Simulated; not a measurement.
# Charge state −1 of B_i (void) in MgO (Fm-3m), part 2 of 2

Aim: the structure, spin and electronic states of B_i (void) in MgO (Fm-3m) with charge −1. The model is a cell of 54 host atoms with 1 B put in.

Plane-wave PAW DFT, r2SCAN; relaxation and single points of a defect supercell at fixed charge in a uniform background.

So far: Set-up; Relaxing the atoms, r2SCAN.

## 2. Relaxing the atoms, r2SCAN (continued)

Level of this step: plane-wave PAW DFT, r2SCAN; relaxation of all atoms of a defect supercell at fixed charge in a uniform background; PAW set soft_1.

The steps of the relaxation (22 of 34):

```csv
step,energy less that of the first step (eV),largest force component (eV/Å)
1,0.0000,4.7217
3,-6.6853,4.0008
4,-8.5956,1.7646
6,-9.3526,0.4719
7,-9.6375,0.9923
9,-10.2019,1.2120
10,-10.6920,0.5902
12,-11.4307,1.0791
14,-11.7693,0.7480
15,-11.8394,0.6453
17,-11.9037,0.2713
18,-11.9194,0.1933
20,-11.9261,0.0878
21,-11.9300,0.1251
23,-11.9362,0.1596
25,-11.9571,0.3125
26,-11.9705,0.3918
28,-11.9955,0.4287
29,-11.9918,0.7883
31,-12.0355,0.1623
32,-12.0366,0.0654
34,-12.0387,0.0143
```

Relaxation steps 22, 27, 29 were tried and not accepted.

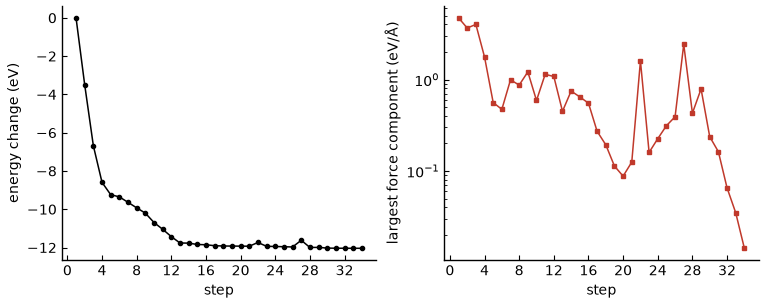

Energy and largest force along the relaxation.

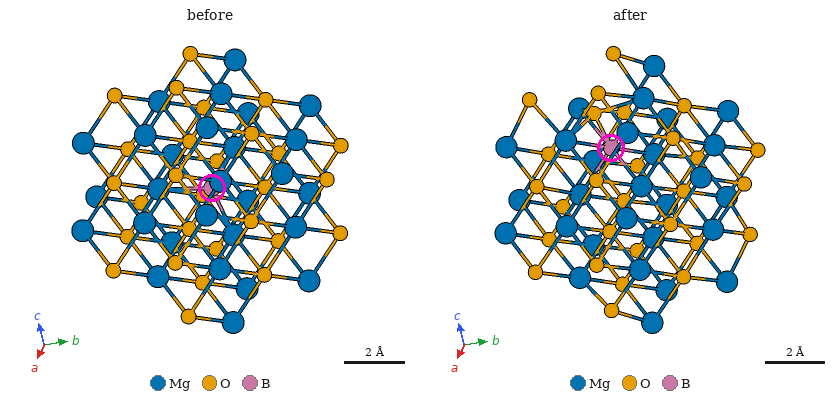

Before and after: the atoms that start within 5 Å of the centre. B55, which moves most, is ringed if it is among them.

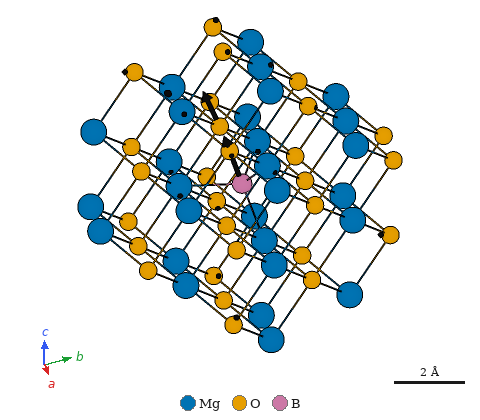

Displacements in the relaxation from the typed sites near the centre, scaled, the mean shift taken out; the longest in the cell stands for 1.71 Å.

The atoms that moved most (Å, from the sites as typed, ahead of the random displacement, the mean shift of all atoms taken out):

```
atom      dx      dy      dz  length
 B55   0.997   0.995  -0.963   1.706
  O2   0.632   0.629  -0.841   1.226
 Mg3  -0.201  -0.199  -0.125   0.310
 Mg5  -0.153  -0.154   0.088   0.234
 O40   0.168  -0.109  -0.116   0.231
 O16  -0.109   0.166  -0.114   0.229
 Mg7  -0.123  -0.114   0.025   0.170
Mg19  -0.114  -0.124   0.024   0.170
```

The largest force component ends at 0.0143 eV/Å, within the tolerance of 0.02 eV/Å. The energy fell by 12.04 eV, counted from the randomly displaced start.

Neighbours of B55 at the end:

```
atom  distance (Å)
  O2         1.344
Mg25         2.139
 Mg7         2.164
Mg19         2.164
 Mg9         2.263
Mg21         2.266
 Mg3         2.326
 O12         2.909
 O24         2.909
 O44         2.957
 O32         2.959
```

Among the atoms that came to bonding distance: O2–B55 1.34 Å (from 1.82).

## 3. Levels and charges at this geometry

The relaxed structure is kept and the sampling changed to a 2×2×2 shifted mesh. This run also reports how far each state near the gap is spread.

The sampling is now a 2×2×2 shifted mesh.

qm1.point/input.yaml

```yaml
crystal:
  checkpoint: "../qm1.relax.run"
  host: checkpoint
total_charge: -1
basis:
  ecutwfc: 500
  xc_grid: 2
hamiltonian:
  xc: r2scan
  pseudopotentials: { kind: paw, paw: { folder: soft_1 } }
kpoints:
  mp_grid: { grid: [2, 2, 2], shift: [0.5, 0.5, 0.5] }
scf:
  occupations: { method: fermi_dirac, width: 0.01 }
  max_iter: 80
output:
  forces: true
  eigenvalues: true
  charged_corrections:
    epsilon: 3.24
    static_epsilon: 10.37
    defect_position: [0.25, 0.25, 0.916667]
  eigenstates: { localisation: true }
  populations: true
  band_densities: [{ bands: [v1, v1] }, { bands: [c1, c1] }]
  write_density: true
  write_potential: true
  volumetric_format: npy
checkpoint:
  read: "../qm1.relax.run"
  write: "../qm1.point.run"
  compress: false
  write_wavefunctions: false
  write_every: 100000
```

Run with:

```console
$ dft run input.yaml --threads 4 --pin off --max-ram 7536MiB --backend cpu --events-out ev --progress --plain --runs-dir out
```

Numbers of over 12 decimals in the logs are rounded to 6 here.

The program printed:

```text
[...]
crystal.checkpoint: the structure is that of <dir>, a `relax` run, at its step 34: its result, under r2scan at a charge of -1 e; 55 atoms read, 0 with a starting moment; crystal.structure_sha256 for this input is
[...]
Crystal: 55 atoms, lattice volume = 502.776 Å³
Basis set: ecut = 500 eV, 12675 PW (Γ), exchange–correlation on 144×144×144 points (8 copies of the dense FFT grid, shifted against one another)
Bands: 273, of which v1, the nominal top of the filled ones, is band 218 counted from 1 (217 counted from 0)
Symmetry: 1 space group operations
[...]
k-points: 4 of 8 (time reversal used)
[...]
SCF iter   7: F=-67589.764523 eV  HF=-67589.764523 eV  |F-HF|=4.35e-9  |Δ(HF+E_count)|=   6.04e-8  Δρ=1.62e-6  dr2=9.60e-9  dr2_τ=1.07e-9  ethr=2.29e-11  ⟨swp⟩=13.2  Hψ=7202  notcnv=0
SCF 1 converged in 7 iterations: F = -67589.764523 eV  dr2 = 9.60e-9
[...]
SCF converged after 7 iterations
Free energy (F): -67589.764523 eV
[...]
Internal energy: -67589.764523 eV  (E = F + TS)
E sigma→0 (E₀):  -67589.764523 eV
Entropy (-TS):   -0.000000 eV (-0.000 meV/atom)
Fermi energy:    12.741499 eV
[...]
--- Forces (eV/Å), atoms counted from 1 ---
  atom   1  Mg     0.01422789     0.00879322     0.00709092
  atom   2  O      0.01524696     0.01801390    -0.10142251
  [... 3 atoms left out ...]
  atom   6  O     -0.02326226    -0.01611708     0.00367682
  atom   7  Mg     0.02264216     0.05971343     0.00725543
  [... 4 atoms left out ...]
  atom  12  O      0.01915309    -0.03318540     0.01559274
  [... 6 atoms left out ...]
  atom  19  Mg     0.05386667     0.02796573     0.00783879
  [... 4 atoms left out ...]
  atom  24  O     -0.03070972     0.01134955     0.01037529
  atom  25  Mg     0.00247836     0.00317936    -0.08482696
  [... 3 atoms left out ...]
  atom  29  Mg     0.01248434     0.00259875    -0.00570592
  [... 14 atoms left out ...]
  atom  44  O      0.03420825     0.00004523    -0.04663769
  [... 10 atoms left out ...]
  atom  55  B     -0.08523276    -0.07797007     0.15352157
  max |Σ_I F_I| component: 2.04e-2 eV/Å
--- Charged-cell corrections in eV (Makov–Payne, q = -1.000 e, ε = 3.240 of the electrons, 10.370 with the ions) ---
[...]
E_corr1          = +0.807157  (monopole, q²α_M/2εL)
  F Makov-Payne    = n/a  (the rows are of the electrons' constant alone; dft place-levels tells what screens the charge)
[...]
--- Band table (eV) ---
[...]
[... further k-points left out ...]
--- Löwdin populations: 55 sites ---
  site symbol       q [e]
     0     Mg      8.4424
     1      O      6.8535
  [... 3 atoms left out ...]
     5      O      7.4406
     6     Mg      8.4521
  [... 4 atoms left out ...]
    11      O      7.4242
  [... 6 atoms left out ...]
    18     Mg      8.4525
  [... 4 atoms left out ...]
    23      O      7.4242
    24     Mg      8.4726
  [... 3 atoms left out ...]
    28     Mg      8.4376
  [... 14 atoms left out ...]
    43      O      7.4061
  [... 10 atoms left out ...]
    54      B      4.4397
  spilling = 0.008705 (of n_electrons = 436.000000)
--- Band densities, each state counted as filled ---
  window                                       electrons  max residual (eV)  cut levels
  bands: [v1, v1]                               2.000000             1.5e-9           0
  bands: [c1, c1]                               2.000000             2.4e-4           0
```

Run time: 69 s. Hardware: 4 threads of Arm Neoverse V1, shared host; peak memory 3.4 GiB.

Under r2SCAN at a 2×2×2 shifted mesh the largest force component on this structure is 0.15 eV/Å, so it isn't at rest in these settings.

From eigenstates.tsv, first k-point; energies on the run's zero. The participation number counts the atoms that a state is spread over, of 55; bands count from 0.

```csv
spin,band,energy (eV),occupation,participation,largest share on,share
both,212,7.653,2.00,11.7,O4,0.24
both,213,7.673,2.00,14.8,O40,0.15
both,214,8.032,2.00,6.6,O16,0.27
both,215,8.337,2.00,5.4,O40,0.29
both,216,8.655,2.00,5.9,B55,0.37
both,217,12.570,2.00,4.8,B55,0.42
both,218,12.993,0.00,4.3,B55,0.45
both,219,14.177,0.00,52.4,O52,0.03
both,220,15.988,0.00,51.7,O4,0.03
both,221,16.392,0.00,42.7,O30,0.04
both,222,16.563,0.00,48.8,O54,0.04
```

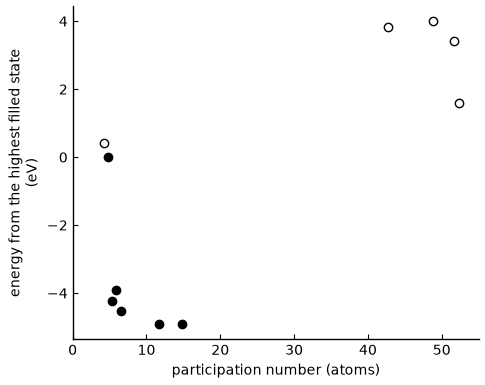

States next to the filling edge at the first k-point: energy against spread. Filled marks are occupied, open marks empty.

Under r2SCAN at the first k-point of a 2×2×2 shifted mesh, the highest filled state is spread over 5 of 55 atoms, and the lowest empty one, 0.42 eV above it, is spread over 4 of 55 atoms.

Löwdin populations of the atoms near the centre, and their excess over far atoms of the same element, which can also hold differences between inequivalent host sites (the log counts sites from 0):

```
atom  distance from the centre (Å)  electrons  excess
 B55                          1.71      4.440       -
 Mg7                          1.81      8.452   0.019
Mg19                          1.81      8.452   0.019
 O12                          1.83      7.424  -0.005
 O24                          1.83      7.424  -0.005
Mg29                          1.87      8.438   0.004
Mg25                          1.89      8.473   0.039
  O6                          1.93      7.441   0.011
```

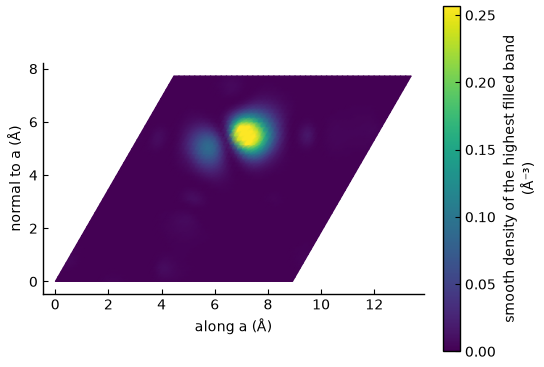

Smooth density of the highest filled band in the ac plane at fractional y = 0.250, through the centre.

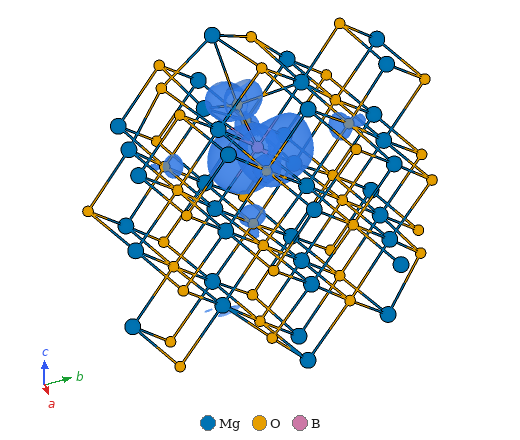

Surface of smooth density of the highest filled band = 0.042 Å⁻³, which holds about 70 % of the integral of its size. Atoms within 5.5 Å of the centre are drawn.

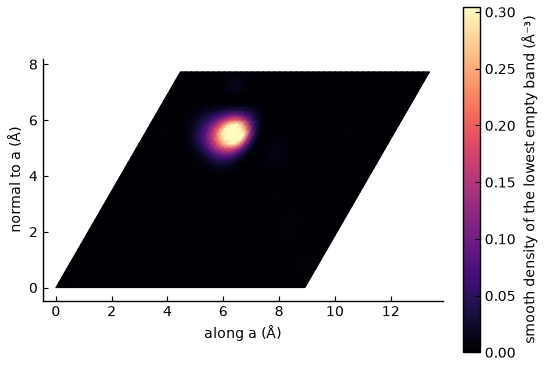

Smooth density of the lowest empty band in the ac plane at fractional y = 0.250, through the centre.

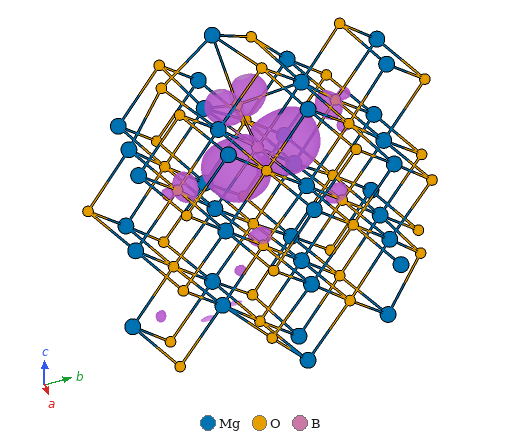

Surface of smooth density of the lowest empty band = 0.04 Å⁻³, which holds about 70 % of the integral of its size. Atoms within 5.5 Å of the centre are drawn.

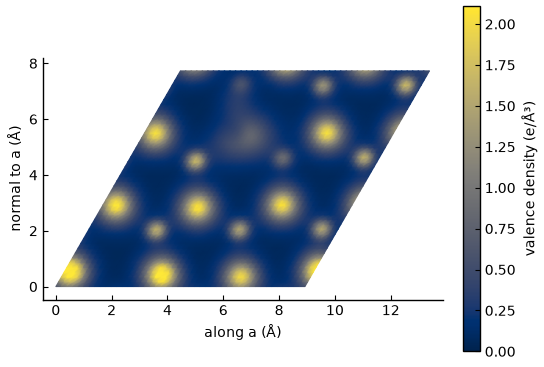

Valence density in the ac plane at fractional y = 0.250, through the centre. It is the smooth field of the valence electrons, not physical close to the nuclei.

From the caveats of place-levels on the r2SCAN run of this state at a 2×2×2 shifted mesh, each cut to its opening words:

- charge −1: its alignment with the host at atomic sites is doubtful: the mean over the far sites moves by +0.3125 eV from their farther parts to their nearer, more than [...]
- charge −1: its displacements don't fall off away from the defect: farther atoms stand 0.052 Å off the host's places

## 4. What came out

```yaml
charge: −1
total_moment: none, the run has no spin polarisation
energy_over_the_lowest_state_of_this_charge_uncorrected: 0.86 eV
energy_gained_in_the_first_finished_relaxation_of_this_state_as_set_up: 12.04 eV, from the start as set up
largest_displacement_from_the_places_given_at_the_start: 1.71 Å
neighbours_of_b55: O 1.34, Mg 2.14, Mg 2.16, Mg 2.16, Mg 2.26, Mg 2.27 Å
correction_by_place_levels_image_charge_and_alignment_r2scan: 0.03 eV
highest_filled_state_at_the_first_k_point: spread over 5 of 55 atoms
lowest_empty_state_at_the_first_k_point: 0.42 eV above it, spread over 4 of 55 atoms
```

**Reading.** At charge −1 the cell relaxes by 12.04 eV from its start (a figure that depends in part on that start) in its first finished relaxation; after the last one (r2SCAN) atoms stand up to 1.71 Å from the places given at the start; at the first k-point the highest filled state is spread over 5 of 55 atoms and the lowest empty one lies 0.42 eV above it. place-levels (r2SCAN) holds charge −1 at 2 μB (lowest) and 0 μB (0.85 eV over the lowest), and puts (0/−1) at 4.59 eV above the valence top, with a gap of 5.68 eV. Another run of this charge, with another spin or start, lies 0.86 eV lower under r2SCAN at a 2×2×2 shifted mesh, so this is not the ground state. The energy fell by 12.039 eV from the randomly displaced start; against the sites as typed, B55 ends farthest off, by 1.71 Å, once the mean shift is taken out. B55 ends 1.71 Å from where it was put, so the defect's name tells the start alone. Limits: the images are only 8.9 Å apart; r2SCAN makes the gap too small and tends to spread out bound carriers; force components of up to 0.15 eV/Å remain in a run at the final settings.

[Logs are printed without paths, hosts, clocks, repeated set-up lines and the standing remarks that a program may print on its own settings, such as how far it seeks lower states.]

[Hosts, paths, dates, database ids (printed as entryN), source tags and the programs' standing remarks are cut or masked in the printed files.]

[A defect's name tells the site on which it was built; relaxed atoms can leave that site.]

[For some hosts the program warned that the k-mesh of the response run may be too coarse for force constants and the static dielectric constant; such warnings are not shown here.]
